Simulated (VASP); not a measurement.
# Electronic density of states of WSi₂

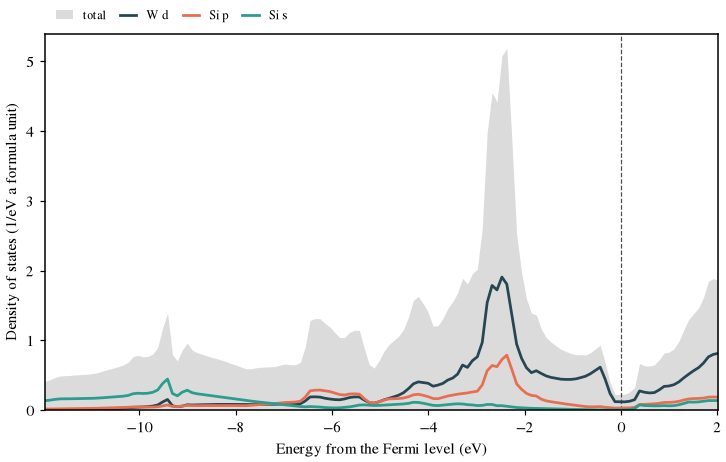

WSi₂ (space group I4/mmm, No. 139); a = 3.230 Å and c = 7.866 Å. Computed with PBE in VASP (a plane-wave cutoff of 450 eV and 20 × 20 × 20 k-points). The cell was relaxed with PBE. Zero is the Fermi level.

At the Fermi level there are 0.23 states per eV and formula unit; within 0.3 eV of it the states are mostly W d (about 55 %). That is little: over the 2 eV below, the mean is 0.88, so the Fermi level sits in a dip. By $\gamma = \pi^2 k_B^2 N(E_F)/3$ this means an electronic heat capacity of 0.53 mJ/(mol K²) times the temperature, before electron–phonon coupling raises it. Shares are parts of the total, and like the curves by orbital they count only what lies inside spheres round the atoms. The run leaves out spin–orbit coupling, which for W splits and shifts bands noticeably.

Run time: 2.5 min on 2 MPI ranks of Intel Xeon 6975P-C (Granite Rapids), shared host (VASP, SCF and DOS, PBE, Si2W, 3 atoms, k-mesh 20×20×20, cutoff 450 eV).
